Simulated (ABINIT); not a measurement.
# Excitons of MgO (Fm-3m): kernels and approximations

How far does the k mesh set the exciton binding of MgO (Fm-3m)?

Method: PBE and many-body steps on it, plane waves, in ABINIT 10.8.3.

## (1) Starting point

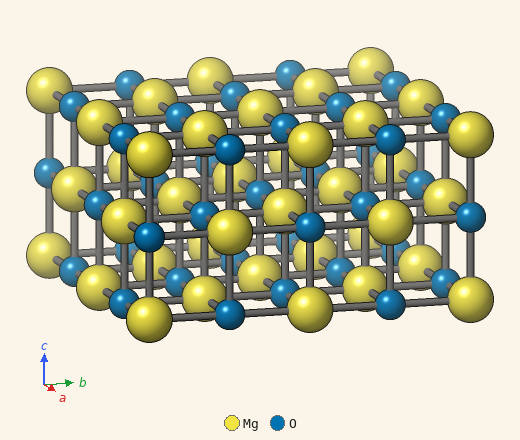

Start, viewed slightly off an axis; magnesium yellow, oxygen blue. 2×2×1 cells are drawn. This picture shows the conventional cell, with its axes. Some periodic images of atoms are drawn too.

The cell and positions are those that the Materials Project relaxed with its own functionals (PBE, PBE+U or r2SCAN), kept fixed.

## (2) Empty states on the mesh, 6×6×6 mesh, 117 bands

This step: ABINIT 10.8.3; DFT, PBE, plane waves, norm-conserving pseudopotentials.

The sums over transitions need many empty states on a uniform mesh; this step solves for them.

File run.abi:

```
acell 3*1.0 Angstrom
rprim 
  -0.000000000000 2.097001392700 2.097001392700
  2.097001392700 0.000000000000 2.097001392700
  2.097001392700 2.097001392700 0.000000000000
ntypat 2
znucl 12 8
natom 2
typat 1 2
xred 
  0.000000000000 0.000000000000 0.000000000000
  0.500000000000 0.500000000000 0.500000000000
pp_dirpath "pseudos"
pseudos "Mg.upf, O.upf"
ecut 38
ngkpt 6 6 6
nshiftk 1
shiftk 0 0 0
kptopt 1
chksymbreak 0
irdden 1
istwfk *1
nband 117
prtvol 0
optdriver 6
gwr_task "HDIAGO"
paral_kgb 0
occopt 1
indata_prefix "in"
outdata_prefix "out"
tmpdata_prefix "tmp"
```

Command:

```bash
$ OMP_NUM_THREADS=1 mpirun -n 8 abinit run.abi > log
```

The program printed:

```text
.Version 10.8.3 of ABINIT. v10.8.2 released Aug 2026.

 Symmetries : space group Fm -3 m (#225); Bravais cF (face-center cubic)
[... echo of the input left out ...]
== DATASET  1 ==================================================================
-   mpi_nproc: 8, omp_nthreads: 1 (-1 if OMP is not activated)

--- !DatasetInfo
iteration_state: {dtset: 1, }
dimensions: {natom: 2, nkpt: 16, mband: 117, nsppol: 1, nspinor: 1, nspden: 1, mpw: 1411, }
cutoff_energies: {ecut:  38.0, pawecutdg:  -1.0, }
[...]
Direct band gap semiconductor
 Fundamental gap:     4.895 (eV)
   VBM:     4.841 (eV) at k: [ 0.0000E+00,  0.0000E+00,  0.0000E+00]
   CBM:     9.736 (eV) at k: [ 0.0000E+00,  0.0000E+00,  0.0000E+00]
 Direct gap:         4.895 (eV) at k: [ 0.0000E+00,  0.0000E+00,  0.0000E+00]

== END DATASET(S) ==============================================================
================================================================================

 -outvars: echo values of variables after computation  --------
           etotal      0.0000000000E+00
            nband         117
             nkpt          16
          spgroup         225
 [... the other variables as echoed above ...]

 Calculation completed.
```

Run time: 5.2 s. Hardware: 8 MPI ranks of INTEL XEON PLATINUM 8581C at 2.10GHz (Emerald Rapids), shared host; peak memory 1.3 GiB.

Numbers from this step:

```yaml
gap: 4.895 eV
k_of_the_valence_top: 0, 0, 0
k_of_the_conduction_bottom: 0, 0, 0
least_direct_gap: 4.895 eV
k_points_computed: 16
lowest_point_of_the_top_converged_band_above_the_valence_top: 159.6666 eV
```

On this mesh the gap is 4.895 eV.

The density comes from a self-consistent run that is not shown.

## (3) Screening, 6×6×6 mesh, 109 bands, screening to 239.5 eV

The RPA dielectric matrix is built and inverted for each q.

This step: RPA screening on PBE, plane waves, norm-conserving pseudopotentials.

Changes to run.abi since step 2:

```diff
@@ -20,10 +20,11 @@
 chksymbreak 0
-irdden 1
 istwfk *1
-nband 117
-prtvol 0
-optdriver 6
-gwr_task "HDIAGO"
-paral_kgb 0
 occopt 1
+irdwfk 1
+optdriver 3
+nband 109
+ecuteps 8.8
+inclvkb 2
+awtr 1
+symchi 1
 indata_prefix "in"
```

The program printed:

```text
.Version 10.8.3 of ABINIT. v10.8.2 released Aug 2026.

 Symmetries : space group Fm -3 m (#225); Bravais cF (face-center cubic)
[... echo of the input left out ...]
== DATASET  1 ==================================================================
-   mpi_nproc: 8, omp_nthreads: 1 (-1 if OMP is not activated)

--- !DatasetInfo
iteration_state: {dtset: 1, }
dimensions: {natom: 2, nkpt: 16, mband: 109, nsppol: 1, nspinor: 1, nspden: 1, mpw: 1411, }
cutoff_energies: {ecut:  38.0, pawecutdg:  -1.0, }
[...]
--------------------------------------------------------------------------------
[... chi0 elements left out ...]
 For q-point:  0.000010 0.000020 0.000030
  dielectric constant =   3.0170
  dielectric constant without local fields =   3.2366

  Average fulfillment of the sum rule on Im[epsilon] for q-point    1 :     75.56  [%]
[... wings left out ...]
  q-point number  2        q = ( 0.166667, 0.000000, 0.000000) [r.l.u.]
--------------------------------------------------------------------------------
[... chi0 elements left out ...]
  Average fulfillment of the sum rule on Im[epsilon] for q-point    2 :     89.23  [%]

 [... 14 further q-points ...]
```

It took 43 s on 8 MPI ranks; peak memory 1.4 GiB.

This step gave:

```yaml
eps_infinity_with_local_fields_on_this_mesh_along_the_program_s_q_direction: 3.017
the_same_without_local_fields: 3.237
plasma_frequency: 34.59 eV
plane_waves_in_the_screening_matrix: 169
```

Local fields lower ε∞ by 7 %.

## (4) Self-energy, 6×6×6 mesh, 109 bands, screening to 239.5 eV

The self-energy is evaluated for the states that the input lists, and the levels follow from it, in one-shot runs by the linearised quasiparticle equation.

This step: G0W0 on PBE, plane waves, norm-conserving pseudopotentials.

Changes to run.abi since step 3:

```diff
@@ -23,8 +23,15 @@
 irdwfk 1
-optdriver 3
+optdriver 4
 nband 109
+gwcalctyp 0
+ecutsigx 38
+symsigma 1
+nkptgw 1
+kptgw 
+  0.0000000000 0.0000000000 0.0000000000
+bdgw 
+  6 12
 ecuteps 8.8
-inclvkb 2
-awtr 1
-symchi 1
+irdscr 1
+ppmodel 1
 indata_prefix "in"
```

The program printed:

```text
.Version 10.8.3 of ABINIT. v10.8.2 released Aug 2026.

 Symmetries : space group Fm -3 m (#225); Bravais cF (face-center cubic)
[... echo of the input left out ...]
== DATASET  1 ==================================================================
-   mpi_nproc: 8, omp_nthreads: 1 (-1 if OMP is not activated)

--- !DatasetInfo
iteration_state: {dtset: 1, }
dimensions: {natom: 2, nkpt: 16, mband: 109, nsppol: 1, nspinor: 1, nspden: 1, mpw: 1411, }
cutoff_energies: {ecut:  38.0, pawecutdg:  -1.0, }
[...]
10  20.877  -9.643  -3.728  -4.648   0.865  -0.156  -8.547   1.096  21.973
       11  20.877  -9.643  -3.728  -4.648   0.865  -0.156  -8.547   1.096  21.973
       12  20.877  -9.643  -3.728  -4.648   0.865  -0.156  -8.547   1.096  21.973

== END DATASET(S) ==============================================================
================================================================================

 -outvars: echo values of variables after computation  --------
           etotal      0.0000000000E+00
            nband         109
             nkpt          16
          spgroup         225
 [... the other variables as echoed above ...]

 Calculation completed.
```

Run time: 4.2 s. Hardware: 8 MPI ranks; peak memory 1.1 GiB; 32 s of CPU time.

This step gave:

- G0W0 gap on the points computed: 7.223 eV
- starting gap on the mesh: 4.895 eV
- k of the valence top: 0, 0, 0
- k of the conduction bottom: 0, 0, 0
- least direct G0W0 gap on the computed points: 7.223 eV

The gap on the mesh goes from 4.89 eV to 7.22 eV, a correction of +2.33 eV.

The gap opens by 2.328 eV; the next steps shift the empty bands rigidly by 2.328 eV.

## (5) Excitons

Optical absorption needs the electron-hole interaction, solved here in a basis of vertical transitions on the mesh.

This step: Bethe-Salpeter equation on PBE with a scissors shift, plane waves, norm-conserving pseudopotentials.

Changes to run.abi since step 4:

```diff
@@ -23,15 +23,17 @@
 irdwfk 1
-optdriver 4
-nband 109
-gwcalctyp 0
-ecutsigx 38
-symsigma 1
-nkptgw 1
-kptgw 
-  0.0000000000 0.0000000000 0.0000000000
-bdgw 
-  6 12
-ecuteps 8.8
+optdriver 99
+bs_calctype 1
+mbpt_sciss 2.328 eV
+bs_loband 6
+nband 10
+bs_exchange_term 1
+bs_coulomb_term 11
+bs_coupling 0
+bs_algorithm 1
+bs_freq_mesh 0 13 0.1 eV
+zcut 0.15 eV
+ecuteps 4
+ecutwfn 19
+inclvkb 2
 irdscr 1
-ppmodel 1
 indata_prefix "in"
```

The program printed:

```text
.Version 10.8.3 of ABINIT. v10.8.2 released Aug 2026.

 Symmetries : space group Fm -3 m (#225); Bravais cF (face-center cubic)
[... echo of the input left out ...]
== DATASET  1 ==================================================================
-   mpi_nproc: 8, omp_nthreads: 1 (-1 if OMP is not activated)

--- !DatasetInfo
iteration_state: {dtset: 1, }
dimensions: {natom: 2, nkpt: 16, mband: 10, nsppol: 1, nspinor: 1, nspden: 1, mpw: 531, }
cutoff_energies: {ecut:  19.0, pawecutdg:  -1.0, }
electrons: {nelect:   1.60000000E+01, charge:   0.00000000E+00, occopt:   1.00000000E+00, tsmear:   1.00000000E-02, }

 Exciton: Calculation of dielectric properties by solving the Bethe-Salpeter equation
 in frequency domain and reciprocal space on a transitions basis set.
 Based on a program developed by L. Reining, V. Olevano, F. Sottile,
 S. Albrecht, and G. Onida. Incorporated in ABINIT by M. Giantomassi.

.Using double precision arithmetic ; gwpc =  8

[... cell and pseudopotentials left out ...]
--------------------------------------------------------------------------------

 ==== K-mesh for the wavefunctions ====
 Number of points in the irreducible wedge :    16
[... list of points left out ...]
 Together with 48 symmetry operations and time-reversal symmetry
 yields   216 points in the full Brillouin Zone.

 ==== Q-mesh for the screening function ====
 Number of points in the irreducible wedge :    16
[... list of points left out ...]
 Together with 48 symmetry operations and time-reversal symmetry
 yields   216 points in the full Brillouin Zone.

 vcoul_init : cutoff-mode = AUXILIARY_FUNCTION
 q-points for optical limit:   1
     1)      0.000010    0.000020    0.000030
 setmesh: FFT mesh size selected  =    15x   15x   15
          total number of points  =         3375

 ==== Fundamental parameters for the solution of the Bethe-Salpeter equation: ====
 Algorithm: Direct diagonalization.
 Dimension of the v, W matrices,  npweps  = 59
 Cutoff for the wavefunctions,    npwwfn  = 531
 Number of k-points in the IBZ,   nkibz   = 16
 Highest empty band included,     nband   = 10
 === Spin UP ===
 Number of resonant transitions          1296
 Lowest occupied state                   6
 Highest occupied state                  8
 Lowest unoccupied state                 9
 Highest unoccupied state                10
 Minimum frequency [eV]           Emin    =   0.00
 Maximum frequency [eV]           Emax    =  13.00
 Frequency step [eV]              dE      =   0.10
 Lorentzian broadening [eV]       eta     =   0.15
 RPA L0 with KS energies and KS wavefunctions
 Scissors operator energy [eV] =          2.33
 Local fields effects (v term) included
 Excitonic effects (W term) included
 Full W_GG' included
 W is read from an external SCR file
 Resonant-only calculation (Hermitian case)

 Calculating epsilon_Macro(q-->0,w), along the following directions:
 q = (  0.728261  0.000000  0.000000) [r.l.u.]
 q = (  0.000000  0.728261  0.000000) [r.l.u.]
 q = (  0.000000  0.000000  0.728261) [r.l.u.]
 q = (  0.000000  0.630693  0.630693) [r.l.u.]
 q = (  0.630693  0.000000  0.630693) [r.l.u.]
 q = (  0.630693  0.630693  0.000000) [r.l.u.]
 Number of electrons calculated from density =   15.9481; Expected =   16.0000
 average of density, n =  0.128141
 r_s =    1.2305
 omega_plasma =   34.5302 [eV]

. Writing resonant excitonic Hamiltonian on file out_BSR; file size=   0.01 [Gb].
 Direct diagonalization of the resonant excitonic Hamiltonian, Matrix size= 1296
. Using LAPACK sequential version.
 Excitonic eigenvalues in eV up to n=   32
   6.31828   6.31906   6.31914   7.64890   7.65494   7.65548   7.89064   7.89138
   7.89141   7.90377   7.90383   7.99113   7.99115   7.99147   8.00550   8.00559
   8.00563   8.00899   8.00902   8.58304   8.58510   8.58529   8.62501   8.62506
   8.62581   8.65447   8.65494   8.65496   8.67987   8.67990   8.67990   9.22332

 First excitonic eigenvalue=    6.32 [eV]
 Last  excitonic eigenvalue=   20.08 [eV]

 GW  direct gap       7.22  0.00 [eV]
 EXC direct gap       6.32  0.00 [eV]
 EXC binding energy   0.90  0.00 [eV]

 Excitonic eigenvalues up to the GW energy gap [eV]
  1 (  6.32  0.00)
  2 (  6.32  0.00)
  3 (  6.32  0.00)

 Macroscopic dielectric function:
 omega [eV] <KS_RPA_nlf>  <GW_RPA_nlf>  <BSE>
   0.0000   2.5816   0.0000   2.2734   0.0000   2.5553   0.0000
   0.1000   2.5818   0.0006   2.2735   0.0003   2.5555   0.0005
   0.2000   2.5824   0.0012   2.2738   0.0005   2.5560   0.0011
   0.3000   2.5834   0.0017   2.2742   0.0008   2.5569   0.0016
   0.4000   2.5847   0.0023   2.2749   0.0011   2.5581   0.0021
   0.5000   2.5864   0.0029   2.2757   0.0014   2.5598   0.0027
   0.6000   2.5886   0.0035   2.2767   0.0017   2.5617   0.0032
   0.7000   2.5911   0.0041   2.2779   0.0019   2.5641   0.0038
   0.8000   2.5940   0.0047   2.2793   0.0022   2.5668   0.0044
   0.9000   2.5974   0.0053   2.2809   0.0025   2.5699   0.0049

 Writing KS-RPA macroscopic dielectric function without local fields to file: out_RPA_NLF_MDF
 Writing GW-RPA macroscopic dielectric function without local fields to file: out_GW_NLF_MDF
 Writing EXC Macroscopic dielectric function to file: out_EXC_MDF

== END DATASET(S) ==============================================================
================================================================================

 -outvars: echo values of variables after computation  --------
           etotal      0.0000000000E+00
            nband          10
             nkpt          16
          spgroup         225
 [... the other variables as echoed above ...]

 Calculation completed.
```

Run time: 12 s. Hardware: 8 MPI ranks; peak memory 0.59 GiB; 98 s of CPU time.

Numbers from this step:

- direct gap of the transition levels: 7.223 eV
- transitions in the window: 1296
- first strong exciton (over a fiftieth of the strongest listed): 6.318 eV
- lowest state: 6.318 eV
- binding of the lowest state below the direct gap: 0.9047 eV
- Coulomb term of one mesh cell: 0.8551 eV

The binding is 1.1 times the screened Coulomb term of one mesh cell (0.86 eV), so it is not shown settled.

The lowest state lies at 6.318 eV, 0.905 eV under the direct gap.

Lines within 3 meV are set at the lowest of them, and the highest group, which the list may cut short, is left out; lines within 3 meV are set at the lowest of them, and the highest group, which the list may cut short, is left out. Lines of the exciton spectrum (strongest = 100):

```
position (eV)  lines merged  oscillator strength, relative
        6.318             3                             51
        7.649             1                             53
        7.655             2                            100
        7.891             3                            0.0
        7.904             2                            0.0
```

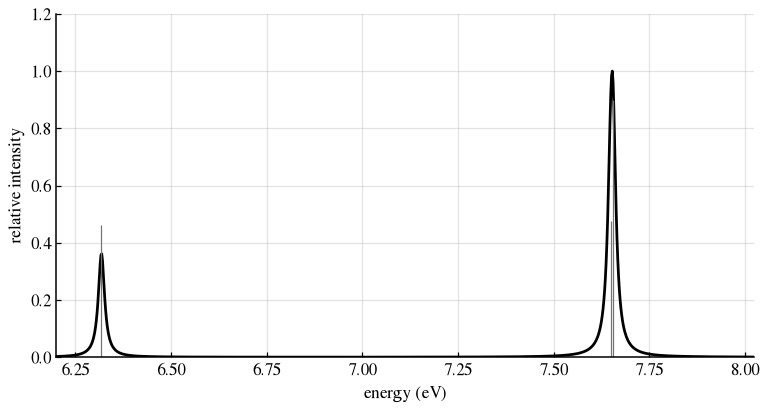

The exciton spectrum, broadened with Lorentzians of width 0.020 eV; bars mark the lines.

The ε₂ has structure finer than the step of the table below, so its rows give means over 1 eV, whole bins alone (the curve runs from 0 to 13 eV). Peaks (eV: height): BSE 6.3: 2.91, 7.7: 7.80, 9.4: 6.86, 10.6: 2.88, 11.1: 4.22, 12.0: 4.14, 12.4: 4.95; no electron-hole interaction 7.2: 1.01, 8.8: 3.31, 9.5: 1.88, 10.6: 3.94, 11.5: 4.10, 12.2: 4.78, 12.9: 4.16; Kohn-Sham, no shift 6.5: 3.26, 8.3: 3.94, 9.2: 4.11, 9.9: 4.87, 10.6: 4.17, 11.1: 6.95, 12.4: 3.61.

Mean over the three Cartesian directions of q; broadening 0.15 eV; transition window only. Limits: finite bands, cutoff and mesh; exciton not shown settled in the k mesh. The ε₂ by photon energy; means over each step:

```
photon energy (eV)      BSE  no electron-hole interaction  Kohn-Sham, no shift
                 1  0.00557                       0.00282              0.00602
                 2   0.0122                       0.00592               0.0136
                 3   0.0219                       0.00981               0.0262
                 4   0.0396                        0.0153               0.0729
                 5   0.0911                        0.0246                0.445
                 6     1.06                        0.0490                0.843
                 7     1.15                         0.413                 1.36
                 8     3.16                         0.287                 1.98
                 9     3.04                          1.61                 2.83
                10     2.55                          1.27                 3.29
                11     2.85                          2.87                 4.50
                12     3.23                          3.54                 3.06
```

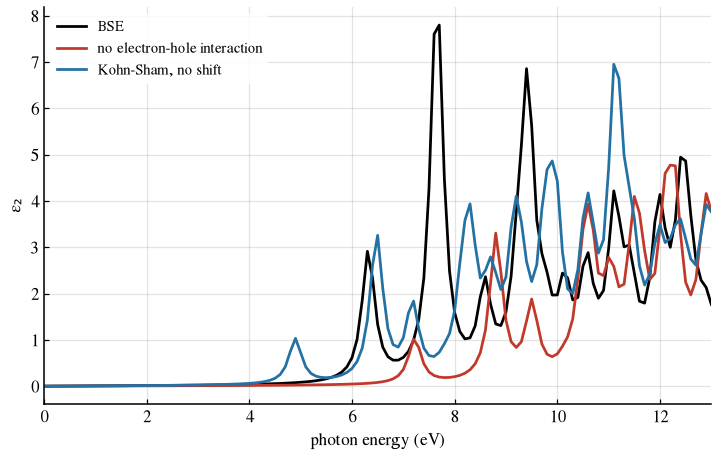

ε₂, plotted against photon energy.

## (6) Triplet (no exchange term)

Changes to run.abi since step 5:

```diff
@@ -28,3 +28,3 @@
 nband 10
-bs_exchange_term 1
+bs_exchange_term 0
 bs_coulomb_term 11
@@ -32,3 +32,3 @@
 bs_algorithm 1
-bs_freq_mesh 0 13 0.1 eV
+bs_freq_mesh 0 11 0.1 eV
 zcut 0.15 eV
```

The program printed:

```text
.Version 10.8.3 of ABINIT. v10.8.2 released Aug 2026.

 Symmetries : space group Fm -3 m (#225); Bravais cF (face-center cubic)
[... echo of the input left out ...]
== DATASET  1 ==================================================================
-   mpi_nproc: 8, omp_nthreads: 1 (-1 if OMP is not activated)

--- !DatasetInfo
iteration_state: {dtset: 1, }
dimensions: {natom: 2, nkpt: 16, mband: 10, nsppol: 1, nspinor: 1, nspden: 1, mpw: 531, }
cutoff_energies: {ecut:  19.0, pawecutdg:  -1.0, }
electrons: {nelect:   1.60000000E+01, charge:   0.00000000E+00, occopt:   1.00000000E+00, tsmear:   1.00000000E-02, }

 Exciton: Calculation of dielectric properties by solving the Bethe-Salpeter equation
 in frequency domain and reciprocal space on a transitions basis set.
 Based on a program developed by L. Reining, V. Olevano, F. Sottile,
 S. Albrecht, and G. Onida. Incorporated in ABINIT by M. Giantomassi.

.Using double precision arithmetic ; gwpc =  8

[... cell and pseudopotentials left out ...]
--------------------------------------------------------------------------------

 ==== K-mesh for the wavefunctions ====
 Number of points in the irreducible wedge :    16
[... list of points left out ...]
 Together with 48 symmetry operations and time-reversal symmetry
 yields   216 points in the full Brillouin Zone.

 ==== Q-mesh for the screening function ====
 Number of points in the irreducible wedge :    16
[... list of points left out ...]
 Together with 48 symmetry operations and time-reversal symmetry
 yields   216 points in the full Brillouin Zone.

 vcoul_init : cutoff-mode = AUXILIARY_FUNCTION
 q-points for optical limit:   1
     1)      0.000010    0.000020    0.000030
 setmesh: FFT mesh size selected  =    15x   15x   15
[...]
q = (  0.630693  0.630693  0.000000) [r.l.u.]
 Number of electrons calculated from density =   15.9481; Expected =   16.0000
 average of density, n =  0.128141
 r_s =    1.2305
 omega_plasma =   34.5302 [eV]

. Writing resonant excitonic Hamiltonian on file out_BSR; file size=   0.01 [Gb].
 Direct diagonalization of the resonant excitonic Hamiltonian, Matrix size= 1296
. Using LAPACK sequential version.
 Excitonic eigenvalues in eV up to n=   32
   6.28774   6.28916   6.28929   7.54638   7.55588   7.55665   7.89064   7.89110
   7.89117   7.89498   7.89509   7.98640   7.98643   7.98687   8.00534   8.00544
   8.00548   8.00899   8.00902   8.55085   8.55411   8.55438   8.61555   8.61564
   8.61663   8.65447   8.65493   8.65495   8.67986   8.67988   8.67989   9.14511

 First excitonic eigenvalue=    6.29 [eV]
 Last  excitonic eigenvalue=   18.91 [eV]

 GW  direct gap       7.22  0.00 [eV]
 EXC direct gap       6.29  0.00 [eV]
 EXC binding energy   0.94  0.00 [eV]

 Excitonic eigenvalues up to the GW energy gap [eV]
  1 (  6.29  0.00)
  2 (  6.29  0.00)
  3 (  6.29  0.00)

 Macroscopic dielectric function:
 omega [eV] <KS_RPA_nlf>  <GW_RPA_nlf>  <BSE>
   0.0000   2.5816   0.0000   2.2734   0.0000   2.5936   0.0000
   0.1000   2.5818   0.0006   2.2735   0.0003   2.5938   0.0006
   0.2000   2.5824   0.0012   2.2738   0.0005   2.5944   0.0012
[...]
0.8000   2.5940   0.0047   2.2793   0.0022   2.6061   0.0047
   0.9000   2.5974   0.0053   2.2809   0.0025   2.6094   0.0053

 Writing KS-RPA macroscopic dielectric function without local fields to file: out_RPA_NLF_MDF
 Writing GW-RPA macroscopic dielectric function without local fields to file: out_GW_NLF_MDF
 Writing EXC Macroscopic dielectric function to file: out_EXC_MDF

== END DATASET(S) ==============================================================
================================================================================

 -outvars: echo values of variables after computation  --------
           etotal      0.0000000000E+00
            nband          10
             nkpt          16
          spgroup         225
 [... the other variables as echoed above ...]

 Calculation completed.
```

It took 13 s on 8 MPI ranks; peak memory 0.59 GiB; 100 s of CPU time.

The lowest triplet lies at 6.288 eV; without spin-orbit coupling triplets are dark, so no spectrum is read.

(Part 1 of 3 ends here.)

[Paths, hosts, dates, memory and timing lines, banners, echoed tables and standing remarks are left out of the program output.]

[Logs are printed without paths, hosts, clocks, repeated set-up lines and the standing remarks that a program may print on its own settings, such as how far it seeks lower states.]

[Runs of the session that timed out or met a known fault of the program may be left out.]

[Hosts, paths, dates, database ids (printed as entryN), source tags and the programs' standing remarks are cut or masked in the printed files.]

[G0W0 gaps are taken among the corrected bands and points alone; a level outside them can change the order at an edge.]

[Where the unnamed code stands beside ABINIT at settings called matched, ABINIT's density can come from a denser mesh and the files from another edition; pairs whose starting gaps differed by over 0.03 eV were left out, so agreement reads better than it is.]
